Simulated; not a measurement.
# CrPdO2: which magnetic order is lowest

A self-consistent run ends on one state, which hangs on the start. Several orders of CrPdO2 are therefore started and their energies compared.

Calculated with an electronic-structure code; PBE with U = 3.5 eV on Cr d; plane-wave spin-polarised DFT, collinear, default PAW files, self-consistent single point.

Experimental background.

“Magnetic structure of the conductive triangular-lattice antiferromagnet PdCrO2” (2014, arxiv:1403.2804) reports for PdCrO2, delafossite, by single-crystal neutron diffraction, magnetic refinement (NaCl-flux-grown single crystal, zero field, 2 K): moment (ordered moment per Cr, 120-degree structure models (3) and (4)) 2.2 μB [model-dependent refined moment; no uncertainty given; coplanar and non-coplanar models …].

### 1. The starting structure

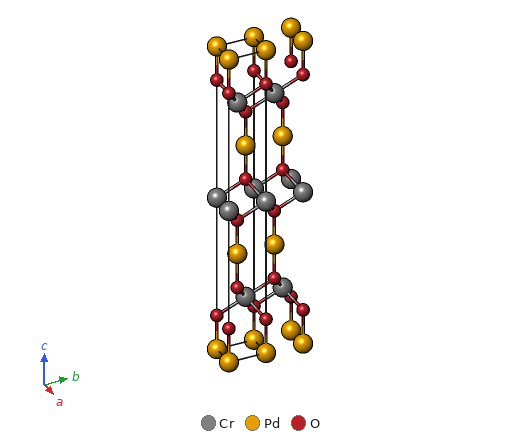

Start, viewed slightly off an axis; chromium grey, palladium orange, oxygen red. 1×2×1 cells are drawn. This picture shows the conventional cell, with its axes. Some periodic images of atoms are drawn too.

### 2. Order 1, typed as ferro +

The first start has every moment pointing the same way.

input.yaml reads:

```yaml
crystal:
  lattice:
    - [1.4720562901, 0.8498920953, 6.0193976397]
    - [-1.4720562901, 0.8498920953, 6.0193976397]
    - [0.0, -1.6997841907, 6.0193976397]
  atoms:
    - { symbol: Cr, position: [0.5, 0.5, 0.5], spin: 3.0 }
    - { symbol: Pd, position: [0.0, 0.0, 0.0] }
    - { symbol: O, position: [0.88867409, 0.88867409, 0.88867409] }
    - { symbol: O, position: [0.11132591, 0.11132591, 0.11132591] }
magnetization:
  spin_polarized: true
kpoints:
  mp_grid: { grid: [10, 10, 10] }
hamiltonian:
  xc: pbe
  hubbard: { sites: [{ species: Cr, l: d, u_eff: 3.5 }] }
scf:
  occupations: { method: fermi_dirac, width: 0.02 }
checkpoint:
  write: ground.run
  compress: false
  write_wavefunctions: false
  write_every: 100000
```

Command:

```console
> dft run input.yaml --threads 2 --pin off --max-ram 5120MiB --backend cpu --events-out ev --progress --plain --runs-dir out
```

Numbers of over 12 decimals in the logs are rounded to 6 here.

Output:

```text
basis.fft_grid_basis auto: the FFT boxes are laid along the combinations [[1, 0, -1], [0, 1, -1], [0, 0, 1]] of the cell's own vectors, 2.944, 2.944 and 6.255 Å long. The dense box has 20×20×45 points. Along the cell's own vectors, as sized, it would have 45×45×45, 5.06 times as many. Of the 12 symmetry operations that the crystal satisfies within crystal.symmetry.tolerance (time reversal apart; of a slab, those that [...]
Cr: projections on atomic orbitals take those of the free atom [Ne] 3s2 3p6 3d5 4s1, of charge +0.00 (hamiltonian.pseudopotentials.projection_atoms); the dataset's partial waves leave at most 7.0e-7 of an orbital's norm unspanned inside its sphere
Pd: projections on atomic orbitals take those of the free atom [Ar 3d10] 4s2 4p6 4d10, of charge +0.00 (hamiltonian.pseudopotentials.projection_atoms); the dataset's partial waves leave at most 1.0e-5 of an orbital's norm unspanned inside its sphere
O: projections on atomic orbitals take those of the free atom [He] 2s2 2p4, of charge +0.00 (hamiltonian.pseudopotentials.projection_atoms); the dataset's partial waves leave at most 1.9e-8 of an orbital's norm unspanned inside its sphere
Engine: dft, aarch64-unknown-linux-gnu
Pseudopotentials: kind: paw
Pseudopotential: Cr, paw, valence charge 14, recommended cutoff 420 eV (normal), Cr.paw
Pseudopotential: Pd, paw, valence charge 18, recommended cutoff 420 eV (normal), Pd.paw
Pseudopotential: O, paw, valence charge 6, recommended cutoff 420 eV (normal), O.paw
Functional definition: PBE
  parameter kappa = 0.804
  parameter beta = 0.066725
  exchange = pbe_x(kappa = kappa, mu = beta*pi^2/3)
  correlation = pbe_c(beta = beta)
Crystal: 4 atoms, lattice volume = 45.185 Å³
Basis set: ecut = 420 eV, 885 PW (Γ), FFT grids on a1−a3, a2−a3, a3
Bands: 29, of which v1, the nominal top of the filled ones, is band 22 counted from 1 (21 counted from 0)
Symmetry: 12 space group operations
Space group: R-3m (ITA 166), of the structure as read, at distance tolerance 3.6e-5 Å
Magnetic group: BNS 166.97 (UNI 1327), of the structure as read, at distance tolerance 3.6e-5 Å
k-points: 116 of 1000
Non-local potential: Cr, projectors of the file, l = 0: 3, l = 1: 2, l = 2: 3, l = 3: 1
Non-local potential: Pd, projectors of the file, l = 0: 2, l = 1: 2, l = 2: 2, l = 3: 1
Non-local potential: O, projectors of the file, l = 0: 2, l = 1: 2, l = 2: 1
PAW form: soft (Blöchl's): semilocal exchange-correlation on the pseudo side does not see the compensation charge
PAW one-centre angular grid: Cr, 590 points (default); XC on 64 Gauss nodes
PAW one-centre angular grid: Pd, 590 points (default); XC on 64 Gauss nodes
PAW one-centre angular grid: O, 110 points (default); XC on 64 Gauss nodes
Initial density: superposition of atomic densities (chi_scale 0.1, normalization cell, long waves kept (reshape's long-wave potential 0.23 eV rms))
Starting moments: Σ|m| = 3 μB on 1 of 4 sites
Initial wavefunctions: pseudopotential atomic-orbital guess
Functional: x = pbe(κ = 0.804, μ = 0.219515), c = pbe(β = 0.066725)
SCF iter   1: F=—  HF=-11483.567639 eV  |F-HF|=—  |Δ(HF+E_count)|=         —  Δρ=8.33e-2 (↑8.33e-2 ↓6.53e-2)  dr2=1.35e1  dr2_m=3.65e-1  M=3.299 μB ∫|m|=3.813 μB  β_m=1.00  ethr=3.10e-3  ⟨swp⟩=5.3  Hψ=23843  notcnv=0
preconditioner: auto → Kerker (q_TF=auto, 2.716 Å⁻¹)  [metal: Δε(μ)=0.018 eV  Ē_g=10.661 eV  σ=0.020 eV  W_gap=0.22  n_scr=16 (ndim 8)  ℏωp=29.2 eV  f_vac=0.000  D(μ)=1.29/eV (n_scr^D=4)]
spin=Collinear: Kerker preconditioning applied to the charge; magnetization (m = ρ↑ − ρ↓) channel mixes plain (no charge-response kernel on spin).
SCF iter   2: F=—  HF=-11483.134385 eV  |F-HF|=—  |Δ(HF+E_count)|=   4.33e-1  Δρ=4.79e-2 (↑4.79e-2 ↓3.05e-2)  dr2=1.08e0  dr2_m=2.02e-1  M=2.843 μB ∫|m|=3.523 μB  β_m=0.30  ethr=3.10e-3  ⟨swp⟩=2.9  Hψ=14540  notcnv=0  defer=225
SCF iter   3: F=—  HF=-11483.425796 eV  |F-HF|=—  |Δ(HF+E_count)|=   2.91e-1  Δρ=3.19e-2 (↑3.19e-2 ↓2.04e-2)  dr2=4.10e-1  dr2_m=9.82e-2  M=2.841 μB ∫|m|=3.491 μB  β_m=0.30  ethr=2.46e-3  ⟨swp⟩=2.0  Hψ=9801  notcnv=0  defer=327
SCF iter   4: F=—  HF=-11483.595989 eV  |F-HF|=—  |Δ(HF+E_count)|=   1.70e-1  Δρ=1.29e-2 (↑1.29e-2 ↓1.15e-2)  dr2=4.67e-2  dr2_m=3.88e-2  M=2.838 μB ∫|m|=3.472 μB  β_m=1.00  ethr=9.32e-4  ⟨swp⟩=2.4  Hψ=11203  notcnv=0  defer=338
SCF iter   5: F=—  HF=-11483.724210 eV  |F-HF|=—  |Δ(HF+E_count)|=   1.28e-1  Δρ=7.57e-3 (↑7.57e-3 ↓2.93e-3)  dr2=3.61e-2  dr2_m=4.19e-3  M=2.824 μB ∫|m|=3.412 μB  β_m=0.30  ethr=1.06e-4  ⟨swp⟩=2.0  Hψ=14581  notcnv=0  defer=339
SCF iter   6: F=—  HF=-11483.779123 eV  |F-HF|=—  |Δ(HF+E_count)|=   5.49e-2  Δρ=4.90e-3 (↑4.90e-3 ↓2.58e-3)  dr2=1.06e-2  dr2_m=3.04e-3  M=2.827 μB ∫|m|=3.387 μB  β_m=0.30  ethr=8.20e-5  ⟨swp⟩=2.3  Hψ=9359  notcnv=0  defer=339
Mixer restart at iter 6: flushing history
spin-set hold released at iteration 6 (site moments contracting): the magnetisation degrees of freedom join the quasi-Newton model from the next iteration; the mixer history was flushed
SCF iter   7: F=—  HF=-11483.811747 eV  |F-HF|=—  |Δ(HF+E_count)|=   3.26e-2  Δρ=4.24e-3 (↑4.24e-3 ↓2.22e-3)  dr2=6.10e-3  dr2_m=3.00e-3  M=2.828 μB ∫|m|=3.363 μB  β_m=0.65  ethr=2.41e-5  ⟨swp⟩=2.0  Hψ=7489  notcnv=0  defer=339
SCF iter   8: F=—  HF=-11483.855968 eV  |F-HF|=—  |Δ(HF+E_count)|=   4.42e-2  Δρ=1.80e-3 (↑1.80e-3 ↓1.71e-3)  dr2=3.30e-4  dr2_m=1.18e-3  M=2.831 μB ∫|m|=3.270 μB  β_m=0.82  ethr=1.39e-5  ⟨swp⟩=2.1  Hψ=12843  notcnv=0  defer=340
SCF iter   9: F=—  HF=-11483.857026 eV  |F-HF|=—  |Δ(HF+E_count)|=   1.06e-3  Δρ=5.89e-4 (↑5.89e-4 ↓5.33e-4)  dr2=4.29e-4  dr2_m=2.37e-5  M=2.831 μB ∫|m|=3.244 μB  β_m=0.74  ethr=7.50e-7  ⟨swp⟩=2.0  Hψ=13112  notcnv=0  defer=342
SCF iter  10: F=—  HF=-11483.856957 eV  |F-HF|=—  |Δ(HF+E_count)|=   6.94e-5  Δρ=2.92e-4 (↑2.92e-4 ↓6.98e-5)  dr2=2.93e-5  dr2_m=1.02e-5  M=2.831 μB ∫|m|=3.242 μB  β_m=0.72  ethr=7.50e-7  ⟨swp⟩=2.0  Hψ=11602  notcnv=0  defer=342
SCF iter  11: F=—  HF=-11483.856957 eV  |F-HF|=—  |Δ(HF+E_count)|=   2.65e-7  Δρ=7.41e-5 (↑4.54e-5 ↓7.41e-5)  dr2=4.90e-6  dr2_m=7.13e-7  M=2.831 μB ∫|m|=3.240 μB  β_m=0.72  ethr=6.66e-8  ⟨swp⟩=2.0  Hψ=9966  notcnv=0  defer=342
SCF iter  12: F=—  HF=-11483.856956 eV  |F-HF|=—  |Δ(HF+E_count)|=   3.28e-7  Δρ=3.78e-5 (↑3.78e-5 ↓1.48e-5)  dr2=8.39e-7  dr2_m=1.43e-7  M=2.831 μB ∫|m|=3.240 μB  β_m=0.82  ethr=1.11e-8  ⟨swp⟩=2.0  Hψ=8502  notcnv=0  defer=342
SCF iter  13: F=—  HF=-11483.856957 eV  |F-HF|=—  |Δ(HF+E_count)|=   8.52e-8  Δρ=1.45e-5 (↑1.45e-5 ↓8.58e-6)  dr2=4.26e-7  dr2_m=1.07e-8  M=2.831 μB ∫|m|=3.239 μB  β_m=0.91  ethr=1.91e-9  ⟨swp⟩=1.5  Hψ=7461  notcnv=0  defer=342
SCF iter  14: F=-11483.856956 eV  HF=-11483.856956 eV  |F-HF|=3.96e-8  |Δ(HF+E_count)|=   6.42e-8  Δρ=3.64e-6 (↑3.64e-6 ↓2.99e-6)  dr2=4.98e-8  dr2_m=6.10e-10  M=2.831 μB ∫|m|=3.239 μB  ethr=2.27e-10  ⟨swp⟩=1.0  Hψ=15027  notcnv=0
SCF 1 converged in 14 iterations: F = -11483.856956 eV  dr2 = 4.98e-8
  greatest PAW one-centre occupation: 1.000 electrons in one spin orbital (limit 2), on the Cr atom at site 0 (counted from 0), in its partial waves of l = 0
SCF converged after 14 iterations
Magnetization: 2.8313 μB (23.4157 up, 20.5843 down)
Absolute magnetization: 3.2401 μB (∫|ρ↑−ρ↓|, with the PAW one-centre terms)
Spin contamination: 0.1827 ħ² per cell (⟨S²⟩ above its minimum at these occupations)
Per-site moments (μB) at R_I (Å): [(2.446456, 0.813365), (-0.085914, 0.829267), (-0.035316, 0.813365), (-0.035316, 0.813365)]
Free energy (F): -11483.856956 eV
Harris-Foulkes:  -11483.856956 eV  (|F-HF|=3.96e-8)
Internal energy: -11483.855095 eV  (E = F + TS)
E sigma→0 (E₀):  -11483.856026 eV
Entropy (-TS):   -0.001861 eV (-0.465 meV/atom)
Fermi energy:    13.629947 eV
--- Per-component energies (eV) ---
  E_band       = -433.561651
  E_kinetic    = 1204.349001
  E_local      = -4200.350538  (includes V_loc(G=0)·N_el)
  E_nonlocal   = 395.276826
  E_hartree    = 1693.144683
  E_xc         = -453.837410
  E_vxc        = -575.310680  (∫ρ·V_xc dr)
  E_hubbard    = 1.929048  (on-site DFT+U / exact-exchange correction)
  E_vhub       = -3.772037  (the Hubbard potential's part of the band-sum identity)
  E_paw        = -5262.543585  (= ΣΔE_a)
  E_vpaw       = -640.044889  (= ΣTr[D̂ρ^β])
  E_aug_tail   = 0.005655  (compensation charges beyond the density's cutoff)
  E_ewald      = -4861.828773
  E_smearing   = -0.001861  (= −TS)
  E_closure    = -0.000000  (closes the sum)
  Σ components = -11483.856956   (vs F -11483.856956, Δ=0.00e0)
Occupation matrices written to <dir>
```

The job ended after 12 s (2 threads of Arm Neoverse V2, shared host; peak memory 0.53 GiB).

In the SCF lines HF is the Harris–Foulkes energy and dr2 the Hartree energy of the density residual, in eV; the loop may stop once dr2 is under the threshold and the program's other checks hold. Hψ counts applications of the Hamiltonian.

Site moment by atom:

| atom | site moment (μB) |
| --- | --- |
| Cr1 | 2.45 |
| Pd2 | -0.09 |
| O3 | -0.04 |
| O4 | -0.04 |

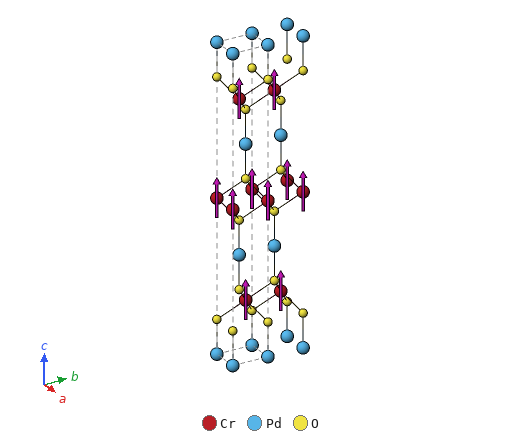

Site moment as arrows, the longest 2.45 μB. Up and down stand for the sign. Arrows give size and sign along the axis of quantisation, drawn up and down the page. 1×2×1 conventional cells are drawn. Some periodic images of atoms are drawn too.

The run ends ferromagnetic, with moments up to 2.45 μB.

### 3. Start 2: antiferro q=(0,0,1/2) +−

Wavevectors q are in fractions of the reciprocal vectors of the first cell as typed.

Opposed moments come next; the k mesh has the same density, so that energies compare.

To compare like with like, the orbital state of the lowest run so far is carried over.

This order needs a doubled cell of 8 atoms.

input.yaml reads:

```yaml
crystal:
  lattice:
    - [1.4720562901, 0.8498920953, 6.0193976397]
    - [-1.4720562901, 0.8498920953, 6.0193976397]
    - [0.0, -3.3995683814, 12.0387952794]
  atoms:
    - { symbol: Cr, position: [0.5, 0.5, 0.25], spin: 3.0 }
    - { symbol: Cr, position: [0.5, 0.5, 0.75], spin: -3.0 }
    - { symbol: Pd, position: [0.0, 0.0, 0.0] }
    - { symbol: Pd, position: [0.0, 0.0, 0.5] }
    - { symbol: O, position: [0.88867409, 0.88867409, 0.444337045] }
    - { symbol: O, position: [0.88867409, 0.88867409, 0.944337045] }
    - { symbol: O, position: [0.11132591, 0.11132591, 0.055662955] }
    - { symbol: O, position: [0.11132591, 0.11132591, 0.555662955] }
magnetization:
  spin_polarized: true
kpoints:
  mp_grid: { grid: [10, 10, 5] }
hamiltonian:
  xc: pbe
  hubbard:
    occupation_matrices:
      a0_more:
        matrix:
          - [0.9804, 0.0, 0.0, 0.0, 0.0]
          - [0.0, 0.5705, 0.0, 0.0, -0.3039]
          - [0.0, 0.0, 0.5705, -0.3039, 0.0]
          - [0.0, 0.0, -0.3039, 0.7554, 0.0]
          - [0.0, -0.3039, 0.0, 0.0, 0.7554]
      a0_less:
        matrix:
          - [0.0775, 0.0, 0.0, 0.0, 0.0]
          - [0.0, 0.1803, 0.0, 0.0, 0.0744]
          - [0.0, 0.0, 0.1803, 0.0744, 0.0]
          - [0.0, 0.0, 0.0744, 0.145, 0.0]
          - [0.0, 0.0744, 0.0, 0.0, 0.145]
    sites:
      - { site: 0, l: d, u_eff: 3.5, starting_ns: [{ spin: up, occupation_matrix: a0_more }, { spin: down, occupation_matrix: a0_less }] }
      - { site: 1, l: d, u_eff: 3.5, starting_ns: [{ spin: up, occupation_matrix: a0_less }, { spin: down, occupation_matrix: a0_more }] }
scf:
  occupations: { method: fermi_dirac, width: 0.02 }
  lower_state_search: "off"
checkpoint:
  write: ground.run
  compress: false
  write_wavefunctions: false
  write_every: 100000
output:
  write_density: true
  write_potential: true
  elf: true
  volumetric_format: npy
```

Output:

```text
[...]
Crystal: 8 atoms, lattice volume = 90.370 Å³
Basis set: ecut = 420 eV, 1759 PW (Γ), FFT grids on a1−a2, a2, −a1−a2+a3
Bands: 57, of which v1, the nominal top of the filled ones, is band 44 counted from 1 (43 counted from 0)
Symmetry: 4 space group operations
[...]
k-points: 141 of 500
[...]
Starting moments: Σ|m| = 6 μB on 2 of 8 sites
Starting magnetic order: antiferromagnet; a translation exchanges its spin sublattices: spin-degenerate at every k-point
[...]
SCF iter   1: F=—  HF=-22968.107267 eV  |F-HF|=—  |Δ(HF+E_count)|=         —  Δρ=6.20e-2 (↑6.20e-2 ↓6.20e-2)  dr2=1.08e1  dr2_m=5.40e-1  M=0.000 μB ∫|m|=6.326 μB  β_m=1.00  ethr=3.10e-3  ⟨swp⟩=5.4  Hψ=24831  notcnv=0  defer=245
[...]
SCF iter  16: F=-22967.714600 eV  HF=-22967.714600 eV  |F-HF|=4.51e-10  |Δ(HF+E_count)|=   2.51e-9  Δρ=6.84e-7 (↑6.84e-7 ↓6.84e-7)  dr2=1.51e-9  dr2_m=6.36e-11  M=0.000 μB ∫|m|=6.189 μB  ethr=4.00e-11  ⟨swp⟩=1.0  Hψ=20401  notcnv=0
SCF 1 converged in 16 iterations: F = -22967.714600 eV  dr2 = 1.51e-9
[...]
SCF converged after 16 iterations
an eigenvalue changed by more than its tolerance at an iteration that met the thresholds in force, so the SCF went on 1 time: the last check found none over its tolerance
Magnetization: 0.0000 μB (44.0000 up, 44.0000 down)
Absolute magnetization: 6.2036 μB (∫|ρ↑−ρ↓|, with the PAW one-centre terms)
[...]
Per-site moments (μB) at R_I (Å): [(2.412459, 0.813365), (-2.412459, 0.813365), (4.2221346406844675e-17, 0.829267), (-4.070446290704201e-17, 0.829267), (-0.011431, 0.813365), (0.011431, 0.813365), (-0.011431, 0.813365), (0.011431, 0.813365)]
Free energy (F): -22967.714600 eV
[...]
Internal energy: -22967.708712 eV  (E = F + TS)
E sigma→0 (E₀):  -22967.711656 eV
Entropy (-TS):   -0.005888 eV (-0.736 meV/atom)
Fermi energy:    13.621932 eV
[...]
--- Specified on-site occupations, and those of the state reported ---
  electrons in the specified blocks: 8.7206 specified, 8.7152 found
  site 1 (l=d) ↓: largest change of an orbital's occupation 0.0175; electrons 3.6322 specified, 3.6115 found; spectral distance 0.0137
  site 0 (l=d) ↑: largest change of an orbital's occupation 0.0175; electrons 3.6322 specified, 3.6115 found; spectral distance 0.0137
[...]
--- Band table (eV; the first three rows and the last of 282) ---
  k-point 0 ↑: bands = [... 40 lower, 12.3900, 12.4140, 12.5450, 13.2372, 14.4706, 15.9233, 16.4351, 16.5392, ... 9 higher]
  k-point 1 ↑: bands = [... 40 lower, 12.2973, 12.4467, 12.5792, 13.0303, 13.6770, 16.1341, 16.4619, 16.5374, ... 9 higher]
  k-point 2 ↑: bands = [... 40 lower, 12.2177, 12.4509, 12.4774, 12.5306, 12.6837, 16.1947, 16.4611, 16.5301, ... 9 higher]
  k-point 140 ↓: bands = [... 40 lower, 12.4624, 12.5010, 12.5754, 12.7923, 12.7994, 15.5261, 16.2168, 16.7427, ... 9 higher]
Occupation matrices written to <dir>
```

Elapsed: 47 s, on 2 threads; peak memory 1.2 GiB.

Site moment by atom:

| atom | site moment (μB) |
| --- | --- |
| Cr1 | 2.41 |
| Cr2 | -2.41 |
| Pd3 | 0.00 |
| Pd4 | 0.00 |
| O5 | -0.01 |
| O6 | 0.01 |
| O7 | -0.01 |
| O8 | 0.01 |

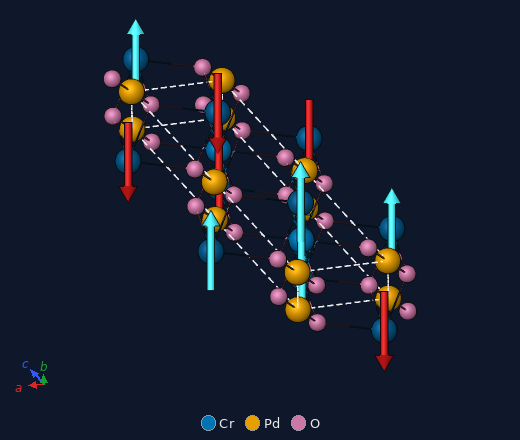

Site moment as arrows, the longest 2.41 μB. Up and down stand for the sign. Arrows give size and sign along the axis of quantisation, drawn up and down the page. The two directions have two colours. Some periodic images of atoms are drawn too.

The run ends antiferromagnetic, with moments up to 2.41 μB, 0.0859 meV an atom below the first run in free energy.

### 4. Order 3, typed as antiferro q=(0,1/2,1/2) +−

A self-consistent run from these starting moments shows which magnetic state they lead to.

The shells start from the occupation matrices of the lowest run so far, in the hope that the orders share one orbital state.

The cell is doubled to 8 atoms to hold this order.

This run holds the same structure in another cell (b 6.255 → 12.510 Å, c 12.510 → 12.158 Å, α 27.2 → 13.6°, β 27.2 → 23.8°).

input.yaml reads:

```yaml
crystal:
  lattice:
    - [1.4720562901, 0.8498920953, 6.0193976397]
    - [-2.9441125802, 1.6997841906, 12.0387952794]
    - [-1.4720562901, -0.8498920954, 12.0387952794]
  atoms:
    - { symbol: Cr, position: [0.5, 0.0, 0.5], spin: 3.0 }
    - { symbol: Cr, position: [0.5, 0.5, 0.5], spin: -3.0 }
    - { symbol: Pd, position: [0.0, 0.0, 0.0] }
    - { symbol: Pd, position: [0.0, 0.5, 0.0] }
    - { symbol: O, position: [0.88867409, 0.0, 0.88867409] }
    - { symbol: O, position: [0.88867409, 0.5, 0.88867409] }
    - { symbol: O, position: [0.11132591, 0.0, 0.11132591] }
    - { symbol: O, position: [0.11132591, 0.5, 0.11132591] }
magnetization:
  spin_polarized: true
kpoints:
  mp_grid: { grid: [10, 5, 10] }
hamiltonian:
  xc: pbe
  hubbard:
    occupation_matrices:
      a0_more:
        matrix:
          - [0.9784, 0.0, -0.0038, -0.0039, 0.0]
          - [0.0, 0.5685, 0.0, 0.0, -0.3105]
          - [-0.0038, 0.0, 0.5715, -0.3043, 0.0]
          - [-0.0039, 0.0, -0.3043, 0.7524, 0.0]
          - [0.0, -0.3105, 0.0, 0.0, 0.7406]
      a0_less:
        matrix:
          - [0.081, 0.0, 0.0003, -0.0022, 0.0]
          - [0.0, 0.19, 0.0, 0.0, 0.0793]
          - [0.0003, 0.0, 0.1848, 0.0762, 0.0]
          - [-0.0022, 0.0, 0.0762, 0.1449, 0.0]
          - [0.0, 0.0793, 0.0, 0.0, 0.1455]
    sites:
      - { site: 0, l: d, u_eff: 3.5, starting_ns: [{ spin: up, occupation_matrix: a0_more }, { spin: down, occupation_matrix: a0_less }] }
      - { site: 1, l: d, u_eff: 3.5, starting_ns: [{ spin: up, occupation_matrix: a0_less }, { spin: down, occupation_matrix: a0_more }] }
scf:
  occupations: { method: fermi_dirac, width: 0.02 }
  lower_state_search: "off"
checkpoint:
  write: ground.run
  compress: false
  write_wavefunctions: false
  write_every: 100000
```

Output:

```text
[...]
Free energy (F): -22967.710977 eV
[...]
Internal energy: -22967.705144 eV  (E = F + TS)
E sigma→0 (E₀):  -22967.708061 eV
Entropy (-TS):   -0.005833 eV (-0.729 meV/atom)
Fermi energy:    13.619233 eV
[...]
--- Specified on-site occupations, and those of the state reported ---
  electrons in the specified blocks: 8.7152 specified, 8.7147 found
[...]
Occupation matrices written to <dir>
[key lines of the parts left out:]
SCF converged after 16 iterations
Magnetization: 0.0000 μB (44.0000 up, 44.0000 down)
```

It took 64 s on 2 threads; peak memory 1.9 GiB; 2.1 min of CPU time.

Site moment by atom:

| atom | site moment (μB) |
| --- | --- |
| Cr1 | 2.42 |
| Cr2 | -2.42 |
| Pd3 | -0.01 |
| Pd4 | 0.01 |
| O5 | 0.01 |
| O6 | -0.01 |
| O7 | 0.01 |
| O8 | -0.01 |

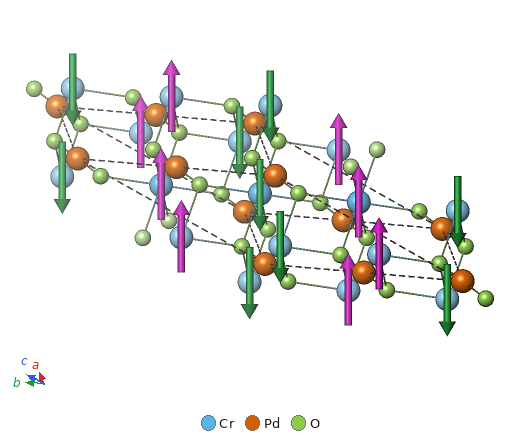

Site moment as arrows, the longest 2.42 μB. Up and down stand for the sign. Arrows give size and sign along the axis of quantisation, drawn up and down the page. The two directions have two colours. Some periodic images of atoms are drawn too.

The run ends antiferromagnetic, with moments up to 2.42 μB, 0.367 meV an atom above the first run in free energy.

(Continued in part 2 of 2.)

[Logs and program files are shortened in this print: banners, set-up blocks, solver, clock and traceback lines can be left out without a mark of their own.]

[Logs are printed without paths, hosts, clocks, repeated set-up lines and the standing remarks that a program may print on its own settings, such as how far it seeks lower states.]

[Hosts, paths, dates, database ids (printed as entryN), source tags and the programs' standing remarks are cut or masked in the printed files.]

[Where a cell is said to come from a database of computed structures, the database is the Materials Project.]
